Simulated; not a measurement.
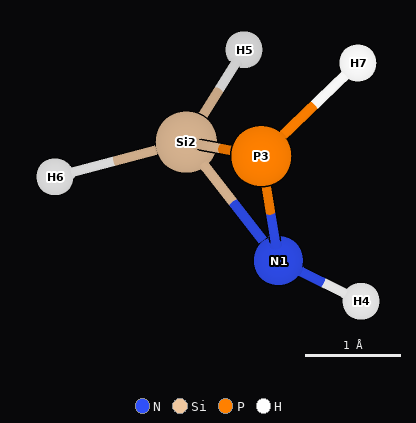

**Figure 1.** The starting structure (ball-and-stick view, seen at a tilt; atoms are numbered from 1 in the order of the input). Bond lengths as drawn: H–N 1.01 Å, H–P 1.44 Å, H–Si 1.48 Å, N–P 1.77 Å, N–Si 1.71 Å and P–Si 2.19 Å.

**SiPNH4: molecular dynamics (part 1 of 2)**

The run: molecular dynamics of SiPNH4, SMILES N1[SiH2]P1. Method and program: RKS revPBE-d3bjatm/6-31G*.

The geometry comes from this level: PBE0-D4/def2-TZVP. Figures and captions count atoms from 1; the log counts them from 0 in places.

## The input
```yaml
crystal:
  periodic: [false, false, false]
  atoms:
    - {symbol: N, position_ang: [-0.793014, -0.713144, 0.091478]}
    - {symbol: Si, position_ang: [-0.048347, 0.821659, 0.215425]}
    - {symbol: P, position_ang: [0.837843, -1.134753, 0.649835]}
    - {symbol: H, position_ang: [-1.280249, -1.198874, -0.643264]}
    - {symbol: H, position_ang: [0.352774, 1.536324, -1.019982]}
    - {symbol: H, position_ang: [-0.579495, 1.733940, 1.251205]}
    - {symbol: H, position_ang: [1.571688, -1.113153, -0.590198]}
basis:
  gaussian: {orbitals: "6-31G*"}
hamiltonian: {xc: {name: revPBE}, dispersion: d3bjatm}
md: {timestep: 1 fs, n_steps: 50, ensemble: nvt_nose_hoover, temperature: 300, initial_velocities: maxwell_boltzmann, seed: 563}
```

Run on 2 threads of Arm Neoverse V1, 23 GiB of memory available, shared host.

Run as:
```bash
dft run in.yaml --threads 2 --pin off --events-out ev --progress --plain --max-ram 4352MiB
```

## What the program printed
```
Functional definition: revPBE
  name "revPBE"
  cite "Zhang & Yang, Phys. Rev. Lett. 80, 890 (1998) doi:10.1103/PhysRevLett.80.890"
  cite "Perdew, Burke & Ernzerhof, Phys. Rev. Lett. 77, 3865 (1996) doi:10.1103/PhysRevLett.77.3865"
  parameter kappa = 1.245
  parameter beta = 0.06672455060314922
  exchange = pbe_x(kappa = kappa, mu = beta*pi^2/3)
  correlation = pbe_c(beta = beta)
772 factors; their error is unknown
mean field evaluation 1: about -18708.2580 eV, gradient 6.1e1 eV
mean field evaluation 2: about -18639.2436 eV, gradient 1.4e2 eV
mean field evaluation 4: about -18715.6423 eV, gradient 8.5e0 eV
mean field evaluation 8: about -18715.8849 eV, gradient 6.6e-2 eV
mean field evaluation 16: about -18715.8354 eV, gradient 5.4e-5 eV
mean field -18715.83538386 eV, -687.7942643080 hartree, gradient 5.4e-5 eV, S^2 0.000000; 0 other end points of the search recorded, 0 dependent functions left out
the calculation of the forces begins
reference -18715.83542429 eV, -687.7942657937 hartree; 20, 20 occupied and 41, 41 virtual orbitals, 772 factors
md step     0: t =     0.00 fs  T =   300.0 K  F+E_penalty+E_count = -18716.21681256 eV  E_kin = 0.193890 eV  conserved = -18716.02292256 eV  (26 SCF iters)
these checks for a lower state are left out or cut short: starts, cluster_reference, orbital_swaps, neighbouring_geometries, increment
772 factors; their error is unknown
mean field -18715.82115393 eV, -687.7937413678 hartree, gradient 1.2e-5 eV, S^2 0.000000; 0 other end points of the search recorded, 0 dependent functions left out
the calculation of the forces begins
reference -18715.82119423 eV, -687.7937428486 hartree; 20, 20 occupied and 41, 41 virtual orbitals, 772 factors
md step     1: t =     1.00 fs  T =   279.3 K  F+E_penalty+E_count = -18716.20311760 eV  E_kin = 0.180484 eV  conserved = -18716.02263353 eV  (30 SCF iters, 3 dispersion substeps)
[... from here on the SCF iterations and repeated set-up lines of each step are left out, up to the last step ...]
md step     2: t =     2.00 fs  T =   233.8 K  F+E_penalty+E_count = -18716.17284430 eV  E_kin = 0.151116 eV  conserved = -18716.02173129 eV  (30 SCF iters, 3 dispersion substeps)
md step     3: t =     3.00 fs  T =   184.2 K  F+E_penalty+E_count = -18716.13983616 eV  E_kin = 0.119051 eV  conserved = -18716.02079676 eV  (30 SCF iters, 3 dispersion substeps)
md step     4: t =     4.00 fs  T =   151.1 K  F+E_penalty+E_count = -18716.11816203 eV  E_kin = 0.097665 eV  conserved = -18716.02052326 eV  (30 SCF iters, 3 dispersion substeps)
md step     5: t =     5.00 fs  T =   141.2 K  F+E_penalty+E_count = -18716.11216429 eV  E_kin = 0.091254 eV  conserved = -18716.02095804 eV  (30 SCF iters, 3 dispersion substeps)
md step     6: t =     6.00 fs  T =   145.1 K  F+E_penalty+E_count = -18716.11532153 eV  E_kin = 0.093808 eV  conserved = -18716.02159318 eV  (30 SCF iters, 3 dispersion substeps)
md step     7: t =     7.00 fs  T =   148.0 K  F+E_penalty+E_count = -18716.11747060 eV  E_kin = 0.095632 eV  conserved = -18716.02196039 eV  (29 SCF iters, 3 dispersion substeps)
md step     8: t =     8.00 fs  T =   140.4 K  F+E_penalty+E_count = -18716.11242946 eV  E_kin = 0.090768 eV  conserved = -18716.02183442 eV  (29 SCF iters, 3 dispersion substeps)
md step     9: t =     9.00 fs  T =   124.9 K  F+E_penalty+E_count = -18716.10186273 eV  E_kin = 0.080749 eV  conserved = -18716.02134216 eV  (30 SCF iters, 3 dispersion substeps)
md step    10: t =    10.00 fs  T =   112.4 K  F+E_penalty+E_count = -18716.09328686 eV  E_kin = 0.072667 eV  conserved = -18716.02090708 eV  (31 SCF iters, 3 dispersion substeps)
md step    11: t =    11.00 fs  T =   113.5 K  F+E_penalty+E_count = -18716.09374357 eV  E_kin = 0.073383 eV  conserved = -18716.02071374 eV  (30 SCF iters, 3 dispersion substeps)
md step    12: t =    12.00 fs  T =   133.7 K  F+E_penalty+E_count = -18716.10664365 eV  E_kin = 0.086387 eV  conserved = -18716.02069160 eV  (30 SCF iters, 3 dispersion substeps)
md step    13: t =    13.00 fs  T =   172.8 K  F+E_penalty+E_count = -18716.13215735 eV  E_kin = 0.111667 eV  conserved = -18716.02103700 eV  (29 SCF iters, 3 dispersion substeps)
md step    14: t =    14.00 fs  T =   222.0 K  F+E_penalty+E_count = -18716.16468379 eV  E_kin = 0.143482 eV  conserved = -18716.02190412 eV  (29 SCF iters, 3 dispersion substeps)
md step    15: t =    15.00 fs  T =   262.1 K  F+E_penalty+E_count = -18716.19126399 eV  E_kin = 0.169363 eV  conserved = -18716.02280151 eV  (29 SCF iters, 3 dispersion substeps)
md step    16: t =    16.00 fs  T =   274.1 K  F+E_penalty+E_count = -18716.19890333 eV  E_kin = 0.177134 eV  conserved = -18716.02289512 eV  (29 SCF iters, 3 dispersion substeps)
md step    17: t =    17.00 fs  T =   256.7 K  F+E_penalty+E_count = -18716.18653632 eV  E_kin = 0.165932 eV  conserved = -18716.02195720 eV  (27 SCF iters, 3 dispersion substeps)
md step    18: t =    18.00 fs  T =   230.2 K  F+E_penalty+E_count = -18716.16803419 eV  E_kin = 0.148757 eV  conserved = -18716.02084310 eV  (29 SCF iters, 3 dispersion substeps)
md step    19: t =    19.00 fs  T =   217.9 K  F+E_penalty+E_count = -18716.15972410 eV  E_kin = 0.140840 eV  conserved = -18716.02065231 eV  (30 SCF iters, 3 dispersion substeps)
md step    20: t =    20.00 fs  T =   224.6 K  F+E_penalty+E_count = -18716.16458124 eV  E_kin = 0.145173 eV  conserved = -18716.02138474 eV  (30 SCF iters, 3 dispersion substeps)
md step    21: t =    21.00 fs  T =   235.2 K  F+E_penalty+E_count = -18716.17188196 eV  E_kin = 0.152034 eV  conserved = -18716.02204905 eV  (30 SCF iters, 3 dispersion substeps)
md step    22: t =    22.00 fs  T =   234.5 K  F+E_penalty+E_count = -18716.17116953 eV  E_kin = 0.151560 eV  conserved = -18716.02204690 eV  (30 SCF iters, 3 dispersion substeps)
md step    23: t =    23.00 fs  T =   220.5 K  F+E_penalty+E_count = -18716.16150807 eV  E_kin = 0.142514 eV  conserved = -18716.02166770 eV  (31 SCF iters, 3 dispersion substeps)
md step    24: t =    24.00 fs  T =   200.5 K  F+E_penalty+E_count = -18716.14807906 eV  E_kin = 0.129597 eV  conserved = -18716.02138155 eV  (31 SCF iters, 3 dispersion substeps)
md step    25: t =    25.00 fs  T =   181.4 K  F+E_penalty+E_count = -18716.13537406 eV  E_kin = 0.117234 eV  conserved = -18716.02125317 eV  (30 SCF iters, 3 dispersion substeps)
md step    26: t =    26.00 fs  T =   167.3 K  F+E_penalty+E_count = -18716.12587720 eV  E_kin = 0.108157 eV  conserved = -18716.02103788 eV  (30 SCF iters, 3 dispersion substeps)
md step    27: t =    27.00 fs  T =   164.1 K  F+E_penalty+E_count = -18716.12322842 eV  E_kin = 0.106050 eV  conserved = -18716.02070008 eV  (30 SCF iters, 3 dispersion substeps)
md step    28: t =    28.00 fs  T =   178.5 K  F+E_penalty+E_count = -18716.13234908 eV  E_kin = 0.115369 eV  conserved = -18716.02072384 eV  (30 SCF iters, 3 dispersion substeps)
md step    29: t =    29.00 fs  T =   208.8 K  F+E_penalty+E_count = -18716.15244341 eV  E_kin = 0.134916 eV  conserved = -18716.02153294 eV  (30 SCF iters, 3 dispersion substeps)
md step    30: t =    30.00 fs  T =   237.2 K  F+E_penalty+E_count = -18716.17152437 eV  E_kin = 0.153282 eV  conserved = -18716.02255803 eV  (30 SCF iters, 3 dispersion substeps)
md step    31: t =    31.00 fs  T =   242.9 K  F+E_penalty+E_count = -18716.17496262 eV  E_kin = 0.156954 eV  conserved = -18716.02266615 eV  (31 SCF iters, 3 dispersion substeps)
md step    32: t =    32.00 fs  T =   224.0 K  F+E_penalty+E_count = -18716.16147874 eV  E_kin = 0.144789 eV  conserved = -18716.02168652 eV  (30 SCF iters, 3 dispersion substeps)
md step    33: t =    33.00 fs  T =   201.0 K  F+E_penalty+E_count = -18716.14534124 eV  E_kin = 0.129901 eV  conserved = -18716.02075457 eV  (30 SCF iters, 3 dispersion substeps)
md step    34: t =    34.00 fs  T =   193.3 K  F+E_penalty+E_count = -18716.14015945 eV  E_kin = 0.124919 eV  conserved = -18716.02085767 eV  (30 SCF iters, 3 dispersion substeps)
md step    35: t =    35.00 fs  T =   199.6 K  F+E_penalty+E_count = -18716.14467597 eV  E_kin = 0.128971 eV  conserved = -18716.02163495 eV  (28 SCF iters, 3 dispersion substeps)
md step    36: t =    36.00 fs  T =   203.7 K  F+E_penalty+E_count = -18716.14747133 eV  E_kin = 0.131666 eV  conserved = -18716.02206522 eV  (30 SCF iters, 3 dispersion substeps)
md step    37: t =    37.00 fs  T =   195.6 K  F+E_penalty+E_count = -18716.14158714 eV  E_kin = 0.126390 eV  conserved = -18716.02179398 eV  (31 SCF iters, 3 dispersion substeps)
md step    38: t =    38.00 fs  T =   179.0 K  F+E_penalty+E_count = -18716.13012967 eV  E_kin = 0.115679 eV  conserved = -18716.02137283 eV  (29 SCF iters, 3 dispersion substeps)
md step    39: t =    39.00 fs  T =   162.1 K  F+E_penalty+E_count = -18716.11885996 eV  E_kin = 0.104776 eV  conserved = -18716.02131203 eV  (29 SCF iters, 3 dispersion substeps)
md step    40: t =    40.00 fs  T =   147.3 K  F+E_penalty+E_count = -18716.10904413 eV  E_kin = 0.095211 eV  conserved = -18716.02134944 eV  (30 SCF iters, 3 dispersion substeps)
md step    41: t =    41.00 fs  T =   135.4 K  F+E_penalty+E_count = -18716.10076772 eV  E_kin = 0.087490 eV  conserved = -18716.02106727 eV  (30 SCF iters, 3 dispersion substeps)
md step    42: t =    42.00 fs  T =   133.0 K  F+E_penalty+E_count = -18716.09855033 eV  E_kin = 0.085932 eV  conserved = -18716.02067751 eV  (30 SCF iters, 3 dispersion substeps)
md step    43: t =    43.00 fs  T =   148.1 K  F+E_penalty+E_count = -18716.10818093 eV  E_kin = 0.095749 eV  conserved = -18716.02078568 eV  (29 SCF iters, 3 dispersion substeps)
md step    44: t =    44.00 fs  T =   178.1 K  F+E_penalty+E_count = -18716.12797672 eV  E_kin = 0.115109 eV  conserved = -18716.02157500 eV  (30 SCF iters, 3 dispersion substeps)
md step    45: t =    45.00 fs  T =   206.1 K  F+E_penalty+E_count = -18716.14644770 eV  E_kin = 0.133223 eV  conserved = -18716.02235991 eV  (30 SCF iters, 3 dispersion substeps)
md step    46: t =    46.00 fs  T =   216.7 K  F+E_penalty+E_count = -18716.15259368 eV  E_kin = 0.140027 eV  conserved = -18716.02218275 eV  (30 SCF iters, 3 dispersion substeps)
md step    47: t =    47.00 fs  T =   214.0 K  F+E_penalty+E_count = -18716.14933736 eV  E_kin = 0.138283 eV  conserved = -18716.02117075 eV  (30 SCF iters, 3 dispersion substeps)
md step    48: t =    48.00 fs  T =   218.2 K  F+E_penalty+E_count = -18716.15107576 eV  E_kin = 0.141031 eV  conserved = -18716.02067404 eV  (30 SCF iters, 3 dispersion substeps)
md step    49: t =    49.00 fs  T =   239.3 K  F+E_penalty+E_count = -18716.16479733 eV  E_kin = 0.154673 eV  conserved = -18716.02130589 eV  (30 SCF iters, 3 dispersion substeps)
these checks for a lower state are left out or cut short: starts, cluster_reference, orbital_swaps, neighbouring_geometries, increment
772 factors; their error is unknown
mean field -18715.80114421 eV, -687.7930060240 hartree, gradient 1.4e-5 eV, S^2 0.000000; 0 other end points of the search recorded, 0 dependent functions left out
the calculation of the forces begins
reference -18715.80118457 eV, -687.7930075072 hartree; 20, 20 occupied and 41, 41 virtual orbitals, 772 factors
772 factors; their error is unknown
mean field evaluation 416: about -18715.8539 eV, gradient 2.6e-1 eV
mean field -18715.80114421 eV, -687.7930060240 hartree, gradient 1.8e-5 eV, S^2 0.000000; 1 other end points of the search recorded, 0 dependent functions left out
the calculation of the forces begins
reference -18715.80118457 eV, -687.7930075072 hartree; 20, 20 occupied and 41, 41 virtual orbitals, 772 factors
md step    50: t =    50.00 fs  T =   264.9 K  F+E_penalty+E_count = -18716.18147748 eV  E_kin = 0.171181 eV  conserved = -18716.02209641 eV  (29 SCF iters, 3 dispersion substeps)
```

Cost: the run behind this (7 atoms in its input) took 43 s of wall time on 2 threads of Arm Neoverse V1. The machine was shared, so the time is rough. The program was a development build.
